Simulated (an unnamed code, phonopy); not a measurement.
# BeSe (F-43m): phonons against volume, part 3 of 4

Wanted: mode Grüneisen parameters of BeSe and a free-energy fit over volumes.

Measurements to reproduce:
- bulk modulus 92 GPa near room temperature (given in “High-Throughput Prediction of Finite-Temperature Properties using the Quasi-Harmonic Approximation”, 2016, arXiv:1603.06924)

unnamed code; DFT PBE, scalar-relativistic, plane waves, PAW.

So far, highest frequency (cm⁻¹): step 5 (phonons, V/V0 1) 597.

The database entry behind the starting cell differs from later determinations by our own check (about 1.3 % short), so it need not match the best structure at ambient conditions.

**9. Lattice dynamics at this volume, V/V0 0.985**

Phonons at this volume give one point of F(V, T); meshes stay fixed along the series.

File input.yaml:

```yaml
crystal:
  lattice:
    - [0.0, 2.5758251503, 2.5758251503]
    - [2.5758251503, 0.0, 2.5758251503]
    - [2.5758251503, 2.5758251503, 0.0]
  atoms:
    - { symbol: Be, position: [0.0, 0.0, 0.0] }
    - { symbol: Se, position: [0.25, 0.25, 0.25] }
kpoints:
  mp_grid: { grid: [8, 8, 8] }
hamiltonian:
  xc: pbe
scf:
  occupations: { method: fixed }
output:
  eigenvalues: true
phonons:
  method: dfpt
  dielectric: true
  rigid_motions: translations
  qmesh: [4, 4, 4]
  temperatures: { t_max: 1000, t_step: 50 }
  qpath:
    path:
      - [[0.0, 0.0, 0.0], [-0.5, -0.5, 0.0], [-0.375, -0.375, 0.25]]
      - [[-0.375, 0.0, 0.375], [0.0, 0.0, 0.0], [0.0, 0.0, 0.5], [-0.5, -0.25, 0.25], [-0.5, -0.5, 0.0]]
    npoints: 10
```

Launch:

```bash
dft run input.yaml --threads 2 --pin off --max-ram 5120MiB --backend cpu --events-out ev --progress --plain --runs-dir out
```

Numbers of over 12 decimals in the logs are rounded to 6 here.

Output:

```text
[...]
Crystal: 2 atoms, lattice volume = 34.181 Å³
Basis set: ecut = 420 eV, 645 PW (Γ), exchange–correlation on 50×50×50 points (8 copies of the dense FFT grid, shifted against one another)
Bands: 13, of which v1, the nominal top of the filled ones, is band 9 counted from 1 (8 counted from 0)
Symmetry: 24 space group operations
k-points: 95 of 512 (irreducible under 4 space group operations, time reversal used)
[...]
optical modes at Γ + LO–TO along q̂ = [0.0000, 1.0000, 0.0000]:
      ω (cm⁻¹)  modes    IR ((D/Å)²/amu)
        502.21      2            13.6681
        568.37      1             6.8340
  optical modes at Γ + LO–TO along q̂ = [0.0000, 0.0000, 1.0000]:
      ω (cm⁻¹)  modes    IR ((D/Å)²/amu)
        502.21      2            13.6681
        568.37      1             6.8340
--- Phonons (arbitrary-q DFPT): 8 irreducible q on the 4×4×4 mesh ---
[...]
interpolated dispersion: 63 rows × 6 modes
[...]
[key lines of the parts left out:]
SCF converged after 8 iterations
Free energy (F): -5563.435377 eV
Fermi energy:    6.917259 eV
```

The job ended after 2.2 min (2 threads of Arm Neoverse V2, shared host; peak memory 0.79 GiB).

No mode is imaginary beyond numerical noise at the solved wavevectors. The highest zone-centre mode (no LO–TO term) moved by +2.1 % for a volume change of -1.5 %.

**10. Single point at a scaled cell, V/V0 1.03**

Symmetry fixes every atom, so a single point at the scaled cell gives the energy and pressure of this member.

The cell differs from the one that the last finished run ended in (a 3.643 → 3.697 Å, b 3.643 → 3.697 Å, c 3.643 → 3.697 Å).

input.yaml, the sections that differ from step 9:

```yaml
crystal:
  lattice:
    - [0.0, 2.6144682816, 2.6144682816]
    - [2.6144682816, 0.0, 2.6144682816]
    - [2.6144682816, 2.6144682816, 0.0]
  atoms:
    - { symbol: Be, position: [0.0, 0.0, 0.0] }
    - { symbol: Se, position: [0.25, 0.25, 0.25] }
output:
  forces: true
  stress: true
  eigenvalues: true
# kpoints, hamiltonian, scf: as in step 9
# phonons: removed
```

Output:

```text
[...]
Crystal: 2 atoms, lattice volume = 35.742 Å³
Basis set: ecut = 420 eV, 725 PW (Γ), exchange–correlation on 50×50×50 points (8 copies of the dense FFT grid, shifted against one another)
Bands: 13, of which v1, the nominal top of the filled ones, is band 9 counted from 1 (8 counted from 0)
Symmetry: 24 space group operations
[...]
k-points: 29 of 512 (time reversal used)
[...]
--- Band table (eV; the first three rows and the last of 29) ---
  k-point 0: bands = [... 5 lower, -7.1442, 6.3487, 6.3487, 6.3487, 10.3594, 11.3729, 11.3729, 11.3729]
  k-point 1: bands = [... 5 lower, -7.0022, 5.0950, 6.1547, 6.1547, 10.7273, 11.6997, 11.6997, 12.2805]
  k-point 2: bands = [... 5 lower, -6.6187, 3.1134, 5.7690, 5.7690, 10.6768, 12.2246, 12.2246, 14.3650]
  k-point 28: bands = [... 5 lower, -5.4778, 2.1387, 2.7980, 3.2851, 12.4503, 13.3121, 13.7302, 14.0945]
[key lines of the parts left out:]
SCF converged after 6 iterations
Free energy (F): -5563.430346 eV
Fermi energy:    6.348655 eV
P = ⅓ Tr σ = -2.0899 GPa (-20.899 kbar)
```

Wall time 1 s (2 threads); peak memory 0.28 GiB.

The run ends at a pressure of -2.09 GPa.

**11. Phonons, V/V0 1.03**

Phonons at this volume give one point of F(V, T); meshes stay fixed along the series.

input.yaml, the sections that differ from step 10:

```yaml
output:
  eigenvalues: true
phonons:
  method: dfpt
  dielectric: true
  rigid_motions: translations
  qmesh: [4, 4, 4]
  temperatures: { t_max: 1000, t_step: 50 }
  qpath:
    path:
      - [[0.0, 0.0, 0.0], [-0.5, -0.5, 0.0], [-0.375, -0.375, 0.25]]
      - [[-0.375, 0.0, 0.375], [0.0, 0.0, 0.0], [0.0, 0.0, 0.5], [-0.5, -0.25, 0.25], [-0.5, -0.5, 0.0]]
    npoints: 10
# crystal, kpoints, hamiltonian, scf: as in step 10
```

Output:

```text
[...]
Crystal: 2 atoms, lattice volume = 35.742 Å³
Basis set: ecut = 420 eV, 725 PW (Γ), exchange–correlation on 50×50×50 points (8 copies of the dense FFT grid, shifted against one another)
Bands: 13, of which v1, the nominal top of the filled ones, is band 9 counted from 1 (8 counted from 0)
Symmetry: 24 space group operations
k-points: 95 of 512 (irreducible under 4 space group operations, time reversal used)
[...]
optical modes at Γ + LO–TO along q̂ = [0.0000, 1.0000, 0.0000]:
      ω (cm⁻¹)  modes    IR ((D/Å)²/amu)
        471.32      2            14.7866
        544.05      1             7.3933
  optical modes at Γ + LO–TO along q̂ = [0.0000, 0.0000, 1.0000]:
      ω (cm⁻¹)  modes    IR ((D/Å)²/amu)
        471.32      2            14.7866
        544.05      1             7.3933
--- Phonons (arbitrary-q DFPT): 8 irreducible q on the 4×4×4 mesh ---
[...]
interpolated dispersion: 63 rows × 6 modes
[...]
[key lines of the parts left out:]
SCF converged after 9 iterations
Free energy (F): -5563.430346 eV
Fermi energy:    6.348767 eV
```

Run time: 2.3 min. Hardware: 2 threads; peak memory 0.82 GiB; 4.2 min of CPU time.

LO-TO term included. The phonon branches at the labelled points (cm⁻¹):

| point | branch 1 | branch 2 | branch 3 | branch 4 | branch 5 | branch 6 |
| --- | --- | --- | --- | --- | --- | --- |
| Γ | 0 | 0 | 0 | 471 | 471 | 544 |
| X | 141 | 141 | 210 | 417 | 417 | 580 |
| U | 135 | 175 | 195 | 425 | 427 | 533 |
| jump to K | 135 | 175 | 195 | 425 | 427 | 533 |
| Γ | 0 | 0 | 0 | 471 | 471 | 544 |
| L | 101 | 101 | 210 | 454 | 454 | 534 |
| W | 161 | 172 | 186 | 418 | 454 | 502 |
| X | 141 | 141 | 210 | 417 | 417 | 580 |

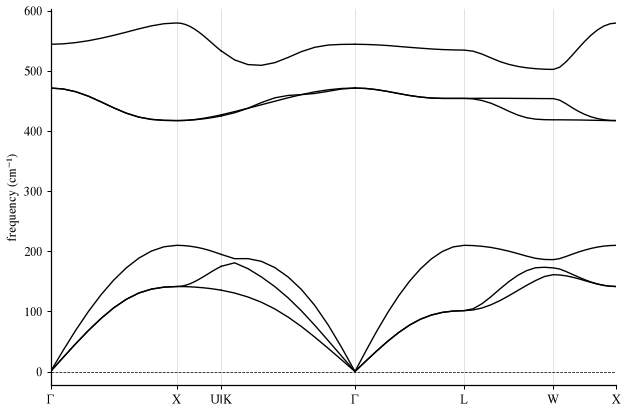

Phonon branches along the path.

No mode is imaginary beyond numerical noise at the solved wavevectors. The highest zone-centre mode (no LO–TO term) moved by -4.1 % for a volume change of +3.0 %.

**12. Single point at a scaled cell, V/V0 0.97**

Symmetry fixes every atom, so a single point at the scaled cell gives the energy and pressure of this member.

The cell differs from the one that the last finished run ended in (a 3.697 → 3.624 Å, b 3.697 → 3.624 Å, c 3.697 → 3.624 Å).

input.yaml, the sections that differ from step 11:

```yaml
crystal:
  lattice:
    - [0.0, 2.5626829566, 2.5626829566]
    - [2.5626829566, 0.0, 2.5626829566]
    - [2.5626829566, 2.5626829566, 0.0]
  atoms:
    - { symbol: Be, position: [0.0, 0.0, 0.0] }
    - { symbol: Se, position: [0.25, 0.25, 0.25] }
output:
  forces: true
  stress: true
  eigenvalues: true
# kpoints, hamiltonian, scf: as in step 11
# phonons: removed
```

Output:

```text
[...]
Crystal: 2 atoms, lattice volume = 33.660 Å³
Basis set: ecut = 420 eV, 645 PW (Γ), exchange–correlation on 50×50×50 points (8 copies of the dense FFT grid, shifted against one another)
Bands: 13, of which v1, the nominal top of the filled ones, is band 9 counted from 1 (8 counted from 0)
Symmetry: 24 space group operations
[...]
k-points: 29 of 512 (time reversal used)
[...]
--- Band table (eV; the first three rows and the last of 29) ---
  k-point 0: bands = [... 5 lower, -6.7527, 7.1187, 7.1187, 7.1187, 11.5665, 12.1397, 12.1397, 12.1397]
  k-point 1: bands = [... 5 lower, -6.5969, 5.7946, 6.9043, 6.9043, 11.7356, 12.4939, 12.4939, 13.3230]
  k-point 2: bands = [... 5 lower, -6.1725, 3.6819, 6.4839, 6.4839, 11.6435, 13.0459, 13.0459, 15.5366]
  k-point 28: bands = [... 5 lower, -4.8781, 2.6697, 3.2595, 3.7769, 13.2827, 14.2932, 14.5093, 15.2120]
[key lines of the parts left out:]
SCF converged after 6 iterations
Free energy (F): -5563.429534 eV
Fermi energy:    7.118695 eV
P = ⅓ Tr σ = 2.4367 GPa (24.367 kbar)
```

The job ended after 1.1 s (2 threads; peak memory 0.28 GiB; 1.4 s of CPU time).

The run ends at a pressure of 2.44 GPa.

**13. Lattice dynamics at this volume, V/V0 0.97**

The same q-mesh and k-mesh are kept at every volume, so that much of their error can cancel in the differences.

input.yaml, the sections that differ from step 12:

```yaml
output:
  eigenvalues: true
phonons:
  method: dfpt
  dielectric: true
  rigid_motions: translations
  qmesh: [4, 4, 4]
  temperatures: { t_max: 1000, t_step: 50 }
  qpath:
    path:
      - [[0.0, 0.0, 0.0], [-0.5, -0.5, 0.0], [-0.375, -0.375, 0.25]]
      - [[-0.375, 0.0, 0.375], [0.0, 0.0, 0.0], [0.0, 0.0, 0.5], [-0.5, -0.25, 0.25], [-0.5, -0.5, 0.0]]
    npoints: 10
# crystal, kpoints, hamiltonian, scf: as in step 12
```

Output:

```text
[...]
Crystal: 2 atoms, lattice volume = 33.660 Å³
Basis set: ecut = 420 eV, 645 PW (Γ), exchange–correlation on 50×50×50 points (8 copies of the dense FFT grid, shifted against one another)
Bands: 13, of which v1, the nominal top of the filled ones, is band 9 counted from 1 (8 counted from 0)
Symmetry: 24 space group operations
k-points: 95 of 512 (irreducible under 4 space group operations, time reversal used)
[...]
optical modes at Γ + LO–TO along q̂ = [0.0000, 1.0000, 0.0000]:
      ω (cm⁻¹)  modes    IR ((D/Å)²/amu)
        513.04      2            13.2855
        576.98      1             6.6428
  optical modes at Γ + LO–TO along q̂ = [0.0000, 0.0000, 1.0000]:
      ω (cm⁻¹)  modes    IR ((D/Å)²/amu)
        513.04      2            13.2855
        576.98      1             6.6428
--- Phonons (arbitrary-q DFPT): 8 irreducible q on the 4×4×4 mesh ---
[...]
interpolated dispersion: 63 rows × 6 modes
[...]
[key lines of the parts left out:]
SCF converged after 7 iterations
Free energy (F): -5563.429534 eV
Fermi energy:    7.118739 eV
```

The job ended after 2.1 min (2 threads; peak memory 0.79 GiB).

LO-TO term included. The phonon branches at the labelled points (cm⁻¹):

| point | branch 1 | branch 2 | branch 3 | branch 4 | branch 5 | branch 6 |
| --- | --- | --- | --- | --- | --- | --- |
| Γ | 0 | 0 | 0 | 513 | 513 | 577 |
| X | 140 | 140 | 224 | 467 | 467 | 615 |
| U | 135 | 179 | 208 | 475 | 476 | 569 |
| jump to K | 135 | 179 | 208 | 475 | 476 | 569 |
| Γ | 0 | 0 | 0 | 513 | 513 | 577 |
| L | 100 | 100 | 223 | 500 | 500 | 572 |
| W | 164 | 175 | 199 | 468 | 503 | 537 |
| X | 140 | 140 | 224 | 467 | 467 | 615 |

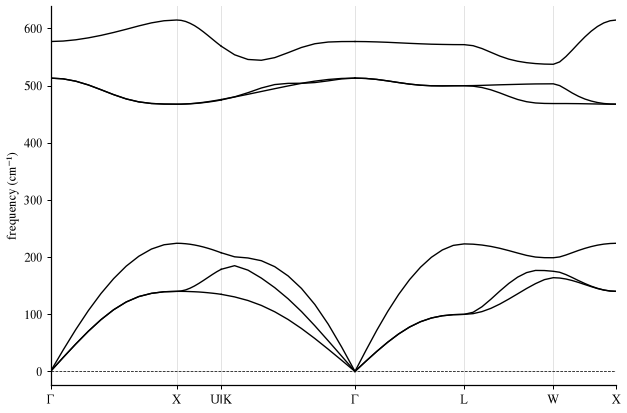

Phonon branches along the path.

No mode is imaginary beyond numerical noise at the solved wavevectors. The highest zone-centre mode (no LO–TO term) moved by +4.4 % for a volume change of -3.0 %.

**14. Single point at a scaled cell, V/V0 1.05**

Symmetry fixes every atom, so a single point at the scaled cell gives the energy and pressure of this member.

The cell differs from the one that the last finished run ended in (a 3.624 → 3.721 Å, b 3.624 → 3.721 Å, c 3.624 → 3.721 Å).

input.yaml, the sections that differ from step 13:

```yaml
crystal:
  lattice:
    - [0.0, 2.6312820446, 2.6312820446]
    - [2.6312820446, 0.0, 2.6312820446]
    - [2.6312820446, 2.6312820446, 0.0]
  atoms:
    - { symbol: Be, position: [0.0, 0.0, 0.0] }
    - { symbol: Se, position: [0.25, 0.25, 0.25] }
output:
  forces: true
  stress: true
  eigenvalues: true
# kpoints, hamiltonian, scf: as in step 13
# phonons: removed
```

Output:

```text
[...]
Crystal: 2 atoms, lattice volume = 36.436 Å³
Basis set: ecut = 420 eV, 725 PW (Γ), exchange–correlation on 50×50×50 points (8 copies of the dense FFT grid, shifted against one another)
Bands: 13, of which v1, the nominal top of the filled ones, is band 9 counted from 1 (8 counted from 0)
Symmetry: 24 space group operations
[...]
k-points: 29 of 512 (time reversal used)
[...]
--- Band table (eV; the first three rows and the last of 29) ---
  k-point 0: bands = [... 5 lower, -7.2662, 6.1120, 6.1120, 6.1120, 9.9877, 11.1347, 11.1347, 11.1347]
  k-point 1: bands = [... 5 lower, -7.1286, 4.8796, 5.9242, 5.9242, 10.4053, 11.4531, 11.4531, 11.9694]
  k-point 2: bands = [... 5 lower, -6.7577, 2.9386, 5.5490, 5.5490, 10.3756, 11.9694, 11.9694, 14.0036]
  k-point 28: bands = [... 5 lower, -5.6629, 1.9757, 2.6555, 3.1330, 12.1926, 13.0073, 13.4882, 13.7455]
[key lines of the parts left out:]
SCF converged after 6 iterations
Free energy (F): -5563.418565 eV
Fermi energy:    6.112016 eV
P = ⅓ Tr σ = -3.3274 GPa (-33.274 kbar)
```

Wall time 1.1 s (2 threads); peak memory 0.28 GiB.

The run ends at a pressure of -3.33 GPa.

**15. Lattice dynamics at this volume, V/V0 1.05**

The same q-mesh and k-mesh are kept at every volume, so that much of their error can cancel in the differences.

input.yaml, the sections that differ from step 14:

```yaml
output:
  eigenvalues: true
phonons:
  method: dfpt
  dielectric: true
  rigid_motions: translations
  qmesh: [4, 4, 4]
  temperatures: { t_max: 1000, t_step: 50 }
  qpath:
    path:
      - [[0.0, 0.0, 0.0], [-0.5, -0.5, 0.0], [-0.375, -0.375, 0.25]]
      - [[-0.375, 0.0, 0.375], [0.0, 0.0, 0.0], [0.0, 0.0, 0.5], [-0.5, -0.25, 0.25], [-0.5, -0.5, 0.0]]
    npoints: 10
# crystal, kpoints, hamiltonian, scf: as in step 14
```

Output:

```text
[...]
Crystal: 2 atoms, lattice volume = 36.436 Å³
Basis set: ecut = 420 eV, 725 PW (Γ), exchange–correlation on 50×50×50 points (8 copies of the dense FFT grid, shifted against one another)
Bands: 13, of which v1, the nominal top of the filled ones, is band 9 counted from 1 (8 counted from 0)
Symmetry: 24 space group operations
k-points: 95 of 512 (irreducible under 4 space group operations, time reversal used)
[...]
optical modes at Γ + LO–TO along q̂ = [0.0000, 1.0000, 0.0000]:
      ω (cm⁻¹)  modes    IR ((D/Å)²/amu)
        458.31      2            15.2729
        533.92      1             7.6365
  optical modes at Γ + LO–TO along q̂ = [0.0000, 0.0000, 1.0000]:
      ω (cm⁻¹)  modes    IR ((D/Å)²/amu)
        458.31      2            15.2729
        533.92      1             7.6365
--- Phonons (arbitrary-q DFPT): 8 irreducible q on the 4×4×4 mesh ---
[...]
interpolated dispersion: 63 rows × 6 modes
[...]
[key lines of the parts left out:]
SCF converged after 8 iterations
Free energy (F): -5563.418565 eV
Fermi energy:    6.112114 eV
```

Run time: 2.2 min. Hardware: 2 threads; peak memory 0.83 GiB.

LO-TO term included. Phonon branches along the path, in cm⁻¹:

| point | branch 1 | branch 2 | branch 3 | branch 4 | branch 5 | branch 6 |
| --- | --- | --- | --- | --- | --- | --- |
| Γ | 0 | 0 | 0 | 458 | 458 | 534 |
| X | 141 | 141 | 205 | 401 | 401 | 569 |
| U | 135 | 174 | 191 | 409 | 412 | 522 |
| jump to K | 135 | 174 | 191 | 409 | 412 | 522 |
| Γ | 0 | 0 | 0 | 458 | 458 | 534 |
| L | 102 | 102 | 206 | 440 | 440 | 523 |
| W | 160 | 171 | 182 | 403 | 438 | 492 |
| X | 141 | 141 | 205 | 401 | 401 | 569 |

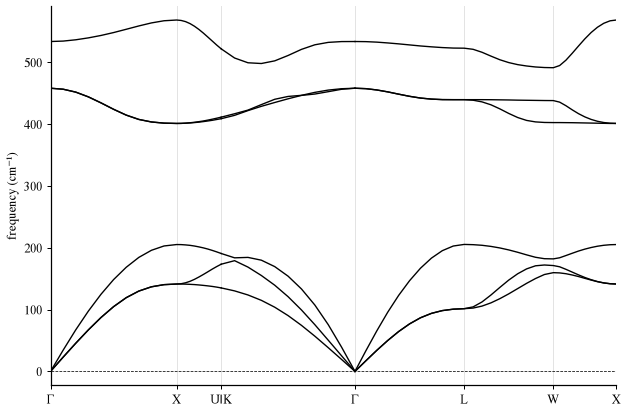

Phonon branches along the path.

No mode is imaginary beyond numerical noise at the solved wavevectors. The highest zone-centre mode (no LO–TO term) moved by -6.8 % for a volume change of +5.0 %.

**16. How the modes move with volume**

This step: DFT PBE, scalar-relativistic, plane waves, PAW (phonopy 4.10.0).

This step gave:

```yaml
share_of_modes_with_a_negative_grueneisen_parameter: 0.05
```

Mean Grüneisen, by row:

| T (K) | heat-capacity-weighted mean | root mean square |
| --- | --- | --- |
| 50 | 0.353 | 0.504 |
| 100 | 0.511 | 0.698 |
| 200 | 0.791 | 0.998 |
| 300 | 0.894 | 1.087 |
| 500 | 0.953 | 1.135 |
| 800 | 0.974 | 1.151 |

Mean mode Grueneisen parameter against wavenumber:

| wavenumber (cm⁻¹) | mean mode Grueneisen parameter |
| --- | --- |
| 10 | - |
| 50 | 0.456 |
| 70 | 0.392 |
| 109 | 0.158 |
| 149 | 0.339 |
| 189 | 0.986 |
| 209 | 0.993 |
| 249 | - |
| 288 | - |
| 308 | - |
| 348 | - |
| 388 | - |
| 408 | - |
| 447 | 1.82 |
| 487 | 1.54 |
| 527 | 1.12 |
| 547 | 1.09 |
| 587 | 0.997 |

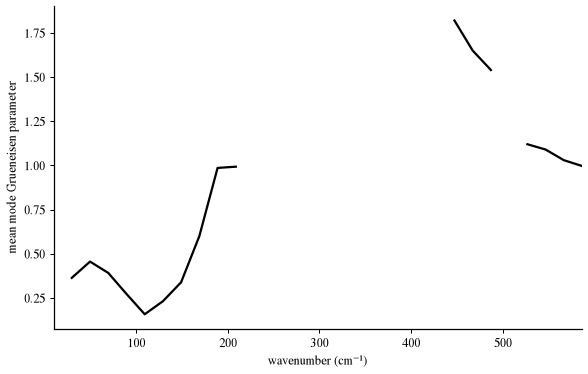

Mean mode Grueneisen parameter against wavenumber.

(Part 3 of 4 ends here.)

[Logs are printed without paths, hosts, clocks, repeated set-up lines and the standing remarks that a program may print on its own settings, such as how far it seeks lower states.]

[Hosts, paths, dates, database ids (printed as entryN), source tags and the programs' standing remarks are cut or masked in the printed files.]

[A step with changed settings may run another functional than the one named; its input shows which.]

[Of the runs on displaced cells, only some may be shown.]
